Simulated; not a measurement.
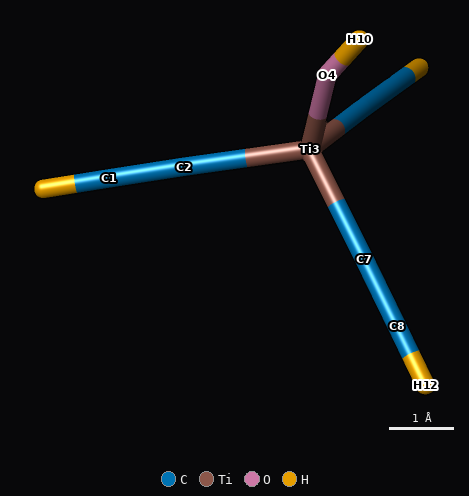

The structure as given in the input (stick view, seen at a tilt; atoms are numbered from 1 in the order of the input). Sticks mark near contacts.

# Molecular dynamics, with input and output: C₆H₄OTi (part 1 of 2)

The run: molecular dynamics of C₆H₄OTi, SMILES C#[C][Ti]([OH])([C]#C)[C]#C. Method and program: RKS r2SCAN/6-31G*.

The geometry comes from this level: PBE0-D4/def2-TZVP. Figures and captions count atoms from 1; the log counts them from 0 in places.

**The input**
```yaml
crystal:
  periodic: [false, false, false]
  atoms:
    - {symbol: C, position_ang: [-0.830181, 0.913781, 2.902940]}
    - {symbol: C, position_ang: [-0.366223, 0.685324, 1.802975]}
    - {symbol: Ti, position_ang: [0.374055, 0.275954, -0.033382]}
    - {symbol: O, position_ang: [1.783942, 1.253104, -0.344582]}
    - {symbol: C, position_ang: [-1.030356, 0.656413, -1.436545]}
    - {symbol: C, position_ang: [-1.891424, 0.864237, -2.269178]}
    - {symbol: C, position_ang: [0.873164, -1.679461, -0.148279]}
    - {symbol: C, position_ang: [1.145615, -2.862418, -0.213888]}
    - {symbol: H, position_ang: [-1.242441, 1.109686, 3.867424]}
    - {symbol: H, position_ang: [2.536158, 1.588641, -0.829525]}
    - {symbol: H, position_ang: [-2.652553, 1.042256, -2.995596]}
    - {symbol: H, position_ang: [1.377343, -3.902619, -0.268465]}
basis:
  gaussian: {orbitals: "6-31G*"}
hamiltonian: {xc: {name: r2SCAN}}
md: {timestep: 1 fs, n_steps: 20, ensemble: nve, temperature: 1000, initial_velocities: maxwell_boltzmann, seed: 535}
```

Machine: 4 threads of Arm Neoverse V1, 23 GiB of memory available, shared host.

Launch command:
```bash
dft run in.yaml --threads 4 --pin off --events-out ev --progress --plain --max-ram 11315MiB
```

**What the program printed**
```
Functional definition: r2SCAN
  name "r2SCAN"
  cite "Furness, Kaplan, Ning, Perdew & Sun, J. Phys. Chem. Lett. 11, 8208 (2020) doi:10.1021/acs.jpclett.0c02405"
  cite "Furness, Kaplan, Ning, Perdew & Sun, J. Phys. Chem. Lett. 11, 9248 (2020) doi:10.1021/acs.jpclett.0c03077"
  parent r2scan
  parameter k0 = 0.174
  parameter k1 = 0.065
  parameter a1 = 4.9479
  exchange = r2scan_x(k0 = k0, k1 = k1, a1 = a1)
  correlation = r2scan_c
1683 factors; their error is unknown
mean field evaluation 1: about -31417.1839 eV, gradient 9.3e1 eV
mean field evaluation 2: about -30918.5022 eV, gradient 4.9e2 eV
mean field evaluation 4: about -31390.1240 eV, gradient 1.5e2 eV
mean field evaluation 8: about -31437.6312 eV, gradient 8.0e-1 eV
mean field evaluation 16: about -31437.5632 eV, gradient 1.5e-2 eV
mean field -31437.56315941 eV, -1155.3091369627 hartree, gradient 1.0e-5 eV, S^2 0.000000; 0 other end points of the search recorded, 0 dependent functions left out
the calculation of the forces begins
reference -31437.56318621 eV, -1155.3091379476 hartree; 35, 35 occupied and 114, 114 virtual orbitals, 1683 factors
md step     0: t =     0.00 fs  T =  1000.0 K  F+E_penalty+E_count = -31437.56315941 eV  E_kin = 1.292600 eV  conserved = -31436.27055942 eV  (38 SCF iters)
these checks for a lower state are left out or cut short: starts, cluster_reference, orbital_swaps, neighbouring_geometries, increment
1683 factors; their error is unknown
mean field evaluation 32: about -31437.5051 eV, gradient 7.5e-6 eV
mean field -31437.50510465 eV, -1155.3070034896 hartree, gradient 7.5e-6 eV, S^2 0.000000; 0 other end points of the search recorded, 0 dependent functions left out
[... from here on the field's lines of each further geometry are left out, up to the last ...]
md step     1: t =     1.00 fs  T =   958.9 K  F+E_penalty+E_count = -31437.50510465 eV  E_kin = 1.239526 eV  conserved = -31436.26557825 eV  (37 SCF iters)
md step     2: t =     2.00 fs  T =   905.6 K  F+E_penalty+E_count = -31437.43291755 eV  E_kin = 1.170592 eV  conserved = -31436.26232571 eV  (37 SCF iters)
md step     3: t =     3.00 fs  T =   873.3 K  F+E_penalty+E_count = -31437.39461275 eV  E_kin = 1.128842 eV  conserved = -31436.26577063 eV  (38 SCF iters)
md step     4: t =     4.00 fs  T =   835.4 K  F+E_penalty+E_count = -31437.34764169 eV  E_kin = 1.079845 eV  conserved = -31436.26779661 eV  (38 SCF iters)
md step     5: t =     5.00 fs  T =   769.0 K  F+E_penalty+E_count = -31437.26047049 eV  E_kin = 0.994029 eV  conserved = -31436.26644122 eV  (38 SCF iters)
md step     6: t =     6.00 fs  T =   685.5 K  F+E_penalty+E_count = -31437.15033062 eV  E_kin = 0.886125 eV  conserved = -31436.26420536 eV  (38 SCF iters)
md step     7: t =     7.00 fs  T =   607.8 K  F+E_penalty+E_count = -31437.04886574 eV  E_kin = 0.785610 eV  conserved = -31436.26325590 eV  (39 SCF iters)
md step     8: t =     8.00 fs  T =   544.2 K  F+E_penalty+E_count = -31436.96773022 eV  E_kin = 0.703446 eV  conserved = -31436.26428411 eV  (38 SCF iters)
md step     9: t =     9.00 fs  T =   486.6 K  F+E_penalty+E_count = -31436.89291994 eV  E_kin = 0.628948 eV  conserved = -31436.26397149 eV  (39 SCF iters)
md step    10: t =    10.00 fs  T =   439.1 K  F+E_penalty+E_count = -31436.82960026 eV  E_kin = 0.567619 eV  conserved = -31436.26198171 eV  (38 SCF iters)
md step    11: t =    11.00 fs  T =   416.0 K  F+E_penalty+E_count = -31436.80115803 eV  E_kin = 0.537676 eV  conserved = -31436.26348224 eV  (38 SCF iters)
md step    12: t =    12.00 fs  T =   406.8 K  F+E_penalty+E_count = -31436.79029966 eV  E_kin = 0.525802 eV  conserved = -31436.26449763 eV  (38 SCF iters)
md step    13: t =    13.00 fs  T =   402.4 K  F+E_penalty+E_count = -31436.78348054 eV  E_kin = 0.520140 eV  conserved = -31436.26334040 eV  (38 SCF iters)
md step    14: t =    14.00 fs  T =   412.7 K  F+E_penalty+E_count = -31436.79638249 eV  E_kin = 0.533416 eV  conserved = -31436.26296695 eV  (39 SCF iters)
md step    15: t =    15.00 fs  T =   442.4 K  F+E_penalty+E_count = -31436.83568134 eV  E_kin = 0.571870 eV  conserved = -31436.26381099 eV  (39 SCF iters)
md step    16: t =    16.00 fs  T =   483.1 K  F+E_penalty+E_count = -31436.88910712 eV  E_kin = 0.624484 eV  conserved = -31436.26462301 eV  (39 SCF iters)
md step    17: t =    17.00 fs  T =   526.3 K  F+E_penalty+E_count = -31436.94415923 eV  E_kin = 0.680300 eV  conserved = -31436.26385912 eV  (39 SCF iters)
md step    18: t =    18.00 fs  T =   579.3 K  F+E_penalty+E_count = -31437.01098787 eV  E_kin = 0.748814 eV  conserved = -31436.26217393 eV  (37 SCF iters)
md step    19: t =    19.00 fs  T =   652.8 K  F+E_penalty+E_count = -31437.10848194 eV  E_kin = 0.843859 eV  conserved = -31436.26462302 eV  (25 SCF iters)
the calculation of the forces begins
reference -31437.20186999 eV, -1155.2958598213 hartree; 35, 35 occupied and 114, 114 virtual orbitals, 1683 factors
1683 factors; their error is unknown
mean field -31437.20184293 eV, -1155.2958588271 hartree, gradient 9.0e-6 eV, S^2 0.000000; 1 other end points of the search recorded, 0 dependent functions left out
the calculation of the forces begins
reference -31437.20186999 eV, -1155.2958598213 hartree; 35, 35 occupied and 114, 114 virtual orbitals, 1683 factors
md step    20: t =    20.00 fs  T =   721.8 K  F+E_penalty+E_count = -31437.20184293 eV  E_kin = 0.933053 eV  conserved = -31436.26879031 eV  (26 SCF iters)
```

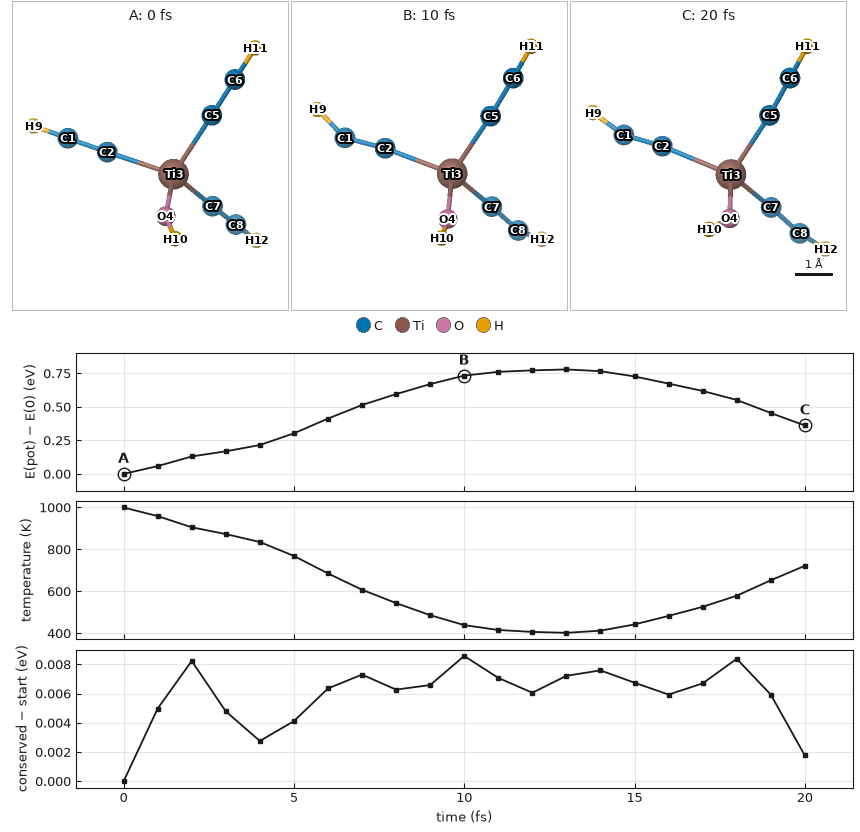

Frames of the molecular dynamics (ball-and-stick, seen at a tilt) above the curves, on which the letters mark them. The trajectory kept here has 21 frames over 20 fs. The temperature starts at 1000 K, ranges from 402 to 1000 K and averages 498 K over the second half. The potential energy ends 0.361 eV above its first value. The conserved quantity stays within 0.0086 eV. After an unweighted best fit of the last frame on the first, the root-mean-square displacement is 0.26 Å, and H10 has moved furthest (0.49 Å).

```
Total energy: -31437.20186999 eV, -1155.2958598213 hartree
Atom 0 at    -0.905147     0.979547     2.948132 Å, force    -1.028138     0.646388     0.363962 eV/Å
Atom 1 at    -0.486068     0.879828     1.798992 Å, force     1.034500    -0.680704    -1.228001 eV/Å
Atom 2 at     0.368754     0.247219     0.005622 Å, force     0.815701    -0.024413    -0.522190 eV/Å
Atom 3 at     1.853303     1.164042    -0.496836 Å, force    -1.571137    -1.365224     0.469581 eV/Å
Atom 4 at    -1.024583     0.693717    -1.433543 Å, force     1.329780    -0.551074     1.416554 eV/Å
Atom 5 at    -1.927549     0.951932    -2.206874 Å, force    -0.224964     0.162291    -0.262515 eV/Å
Atom 6 at     0.842781    -1.826605    -0.079633 Å, force     0.352840     0.451814    -0.243071 eV/Å
Atom 7 at     1.359423    -2.923839    -0.359724 Å, force    -0.809076     0.391491     0.209632 eV/Å
Atom 8 at    -1.556193     1.278217     3.757245 Å, force     0.470524    -0.300663     0.100136 eV/Å
Atom 9 at     2.317404     1.978137    -0.307800 Å, force     0.219058     0.538797     0.164679 eV/Å
Atom 10 at    -2.684418     1.216965    -2.882958 Å, force    -0.680658     0.164171    -0.589029 eV/Å
Atom 11 at     1.589888    -3.962754    -0.577684 Å, force     0.091570     0.567126     0.120264 eV/Å
Dipole moment:     0.001060     0.286817     0.063870 e Å
```

**Trajectory as extended XYZ (Å, eV, eV/Å), 21 frames, from step=0 to step=20**
```
12
Properties=species:S:1:pos:R:3:forces:R:3 step=0 time_fs=0.0 energy=-31437.56316 temperature=1000.0
C    -0.8302    0.9138    2.9029   -0.4815   0.2452   1.1564
C    -0.3662    0.6853    1.8030    0.5439  -0.2629  -1.2807
Ti    0.3741    0.2760   -0.0334   -0.0860  -0.0682   0.0039
O     1.7839    1.2531   -0.3446   -0.2801  -0.0817   0.2557
C    -1.0304    0.6564   -1.4365    1.0073  -0.2427   0.9707
C    -1.8914    0.8642   -2.2692   -0.9013   0.2265  -0.8830
C     0.8732   -1.6795   -0.1483   -0.3167   1.3820   0.0746
C     1.1456   -2.8624   -0.2139    0.2978  -1.2448  -0.0716
H    -1.2424    1.1097    3.8674   -0.0554   0.0234   0.1243
H     2.5362    1.5886   -0.8295    0.3488   0.1393  -0.2532
H    -2.6526    1.0423   -2.9956   -0.1018   0.0198  -0.0915
H     1.3773   -3.9026   -0.2685    0.0251  -0.1359  -0.0057
12
Properties=species:S:1:pos:R:3:forces:R:3 step=1 time_fs=1.0 energy=-31437.50511 temperature=958.9
C    -0.8271    0.9117    2.9066   -1.1412   0.6088   2.1895
C    -0.3756    0.6984    1.8031    0.8015  -0.4184  -1.7481
Ti    0.3701    0.2729   -0.0300    0.4271   0.2552  -0.1719
O     1.7973    1.2550   -0.3558   -1.7110  -0.8915   0.9392
C    -1.0314    0.6598   -1.4393    1.2952  -0.3483   1.2796
C    -1.8936    0.8674   -2.2657   -0.5850   0.1772  -0.5886
C     0.8699   -1.6863   -0.1445   -0.2320   1.0555   0.0698
C     1.1616   -2.8684   -0.2220    0.2045  -1.3193  -0.0762
H    -1.3032    1.1509    3.8544    0.3611  -0.2077  -0.4955
H     2.5361    1.6186   -0.8007    1.2529   0.5948  -0.7938
H    -2.6395    1.0557   -2.9784   -0.6620   0.1448  -0.6223
H     1.3660   -3.9266   -0.2842   -0.0111   0.3489   0.0184
12
Properties=species:S:1:pos:R:3:forces:R:3 step=2 time_fs=2.0 energy=-31437.43292 temperature=905.6
C    -0.8249    0.9102    2.9120   -1.6148   0.8888   2.6620
C    -0.3844    0.7111    1.8018    0.8979  -0.4914  -1.8484
Ti    0.3661    0.2698   -0.0267    0.8901   0.5358  -0.3438
O     1.8097    1.2563   -0.3665   -2.1885  -1.2621   1.0406
C    -1.0315    0.6629   -1.4410    1.4122  -0.4118   1.4206
C    -1.8963    0.8708   -2.2626   -0.3427   0.1336  -0.3619
C     0.8665   -1.6922   -0.1406   -0.0798   0.5097   0.0404
C     1.1777   -2.8755   -0.2302    0.0037  -1.0349  -0.0539
H    -1.3605    1.1902    3.8365    0.7422  -0.4324  -0.8937
H     2.5481    1.6542   -0.7794    1.2757   0.6626  -0.7638
H    -2.6329    1.0705   -2.9672   -0.9954   0.2278  -0.9365
H     1.3546   -3.9473   -0.2997   -0.0007   0.6742   0.0383
12
Properties=species:S:1:pos:R:3:forces:R:3 step=3 time_fs=3.0 energy=-31437.39461 temperature=873.3
C    -0.8241    0.9093    2.9195   -1.7624   1.0145   2.3833
C    -0.3924    0.7234    1.7991    0.8133  -0.4803  -1.5033
Ti    0.3624    0.2669   -0.0235    1.3020   0.7661  -0.5074
O     1.8207    1.2569   -0.3765   -1.6651  -1.0455   0.6453
C    -1.0304    0.6657   -1.4416    1.3653  -0.4328   1.4025
C    -1.8992    0.8742   -2.2599   -0.3831   0.1651  -0.4058
C     0.8630   -1.6978   -0.1368    0.1239  -0.1616  -0.0117
C     1.1938   -2.8834   -0.2384   -0.2866  -0.3985   0.0023
H    -1.4107    1.2253    3.8102    0.9677  -0.5802  -0.9586
H     2.5723    1.6962   -0.7655    0.3717   0.1942  -0.2514
H    -2.6357    1.0875   -2.9649   -0.9004   0.1997  -0.8410
H     1.3432   -3.9615   -0.3149    0.0536   0.7593   0.0457
12
Properties=species:S:1:pos:R:3:forces:R:3 step=4 time_fs=4.0 energy=-31437.34764 temperature=835.4
C    -0.8246    0.9093    2.9290   -1.5554   0.9678   1.4247
C    -0.3998    0.7353    1.7951    0.5866  -0.4113  -0.7804
Ti    0.3589    0.2641   -0.0204    1.6678   0.9442  -0.6568
O     1.8307    1.2568   -0.3862   -0.8865  -0.5911   0.2124
C    -1.0282    0.6681   -1.4411    1.1555  -0.4101   1.2294
C    -1.9025    0.8778   -2.2575   -0.6389   0.2713  -0.6585
C     0.8596   -1.7035   -0.1329    0.3474  -0.8328  -0.0783
C     1.2096   -2.8916   -0.2467   -0.6199   0.4759   0.0891
H    -1.4516    1.2549    3.7746    0.9728  -0.6078  -0.7014
H     2.6000    1.7400   -0.7539   -0.7206  -0.4680   0.2825
H    -2.6472    1.1064   -2.9707   -0.4428   0.0592  -0.3988
H     1.3322   -3.9685   -0.3296    0.1340   0.6027   0.0361
12
Properties=species:S:1:pos:R:3:forces:R:3 step=5 time_fs=5.0 energy=-31437.26047 temperature=769.0
C    -0.8264    0.9100    2.9396   -1.0479   0.7678   0.0265
C    -0.4068    0.7469    1.7905    0.2942  -0.3229   0.1400
Ti    0.3558    0.2615   -0.0174    1.9928   1.0711  -0.7861
O     1.8402    1.2564   -0.3957   -0.4380  -0.2724   0.0098
C    -1.0251    0.6702   -1.4395    0.7826  -0.3431   0.9045
C    -1.9063    0.8816   -2.2556   -0.8421   0.3819  -0.8665
C     0.8565   -1.7099   -0.1291    0.5535  -1.3807  -0.1470
C     1.2250   -2.8994   -0.2548   -0.9403   1.4102   0.1937
H    -1.4832    1.2786    3.7324    0.7395  -0.4983  -0.1941
H     2.6209    1.7793   -0.7397   -1.4279  -0.9588   0.5709
H    -2.6629    1.1259   -2.9803    0.1144  -0.1253   0.1379
H     1.3226   -3.9697   -0.3440    0.2191   0.2706   0.0104
```

The run behind this (12 atoms in its input) took 1.9 min on 4 threads of Arm Neoverse V1. The machine was shared with other jobs. The program was a development build.
